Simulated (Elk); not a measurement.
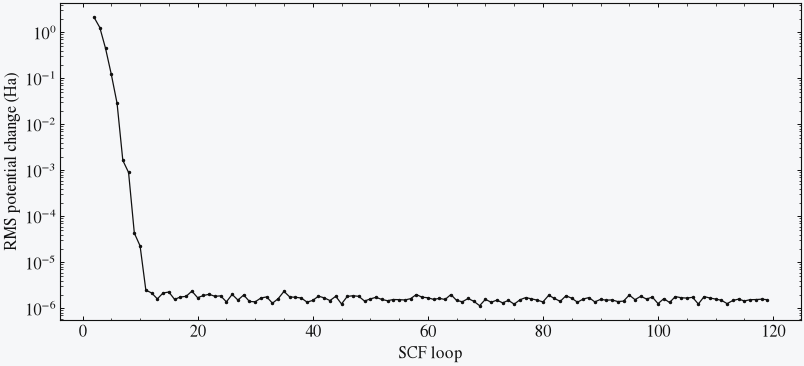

Figure. SCF loops of a calculation: RMS potential change. Au (P6_3/mmc, 2 atoms in the cell); DFT, PBE, all-electron APW+lo, non-relativistic limit (speed of light scaled up) in Elk 11.2.3, patched build; R·Gmax 8, smearing of 0.082 eV, 11×11×6 k-mesh. The target for the potential change is 10⁻⁶ Ha, and the program also tests an averaged energy change.

It did not converge: it stopped after 120 loops. The potential change stalls around 2 × 10⁻⁶ from about step 11 on. The potential change starts near 2 and ends near 2 × 10⁻⁶ Ha.

Time and hardware: the Elk run behind this (2 atoms in its input) lasted 7.4 min of wall time on one thread (processor not recorded).
